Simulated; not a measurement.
# Mn₃CuN: which moments are parallel?

Mn₃CuN in the cubic space group Pm3̄m. Collinear spins, PBEsol. Red arrows stand for moments up, blue ones for moments down; the arrows' direction in space is only a way to draw them. Other atoms are drawn small. Thin lines mark a cell that repeats in the calculation.

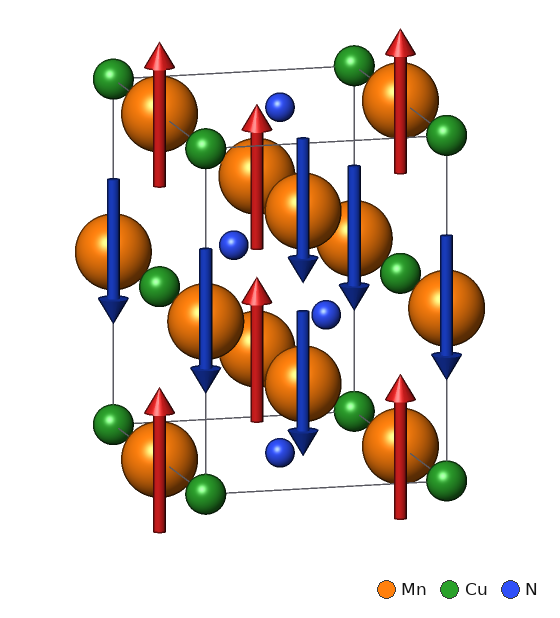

The Mn atoms carry 1.90 to 2.37 μB each, as the program attributes them to the atoms. Counted once each, as many moments point up as down, so the order is antiferromagnetic; the picture shows some atoms more than once. Seen from any one Mn atom, of the 8 Mn at 2.71 Å, 4 are parallel and 4 antiparallel; of the 6 Mn at 3.83 Å, 2 are parallel and 4 antiparallel; of the 16 Mn at 4.69 Å, 8 are parallel and 8 antiparallel. Whether this order is the lowest in energy takes runs of other orders to tell.

Measured cost: 63 s on 4 threads of Arm Neoverse V2, shared host (SCF, PBEsol, spin-polarised, Mn3CuN, 10 atoms, k-mesh 10×5×10, cutoff 420 eV).
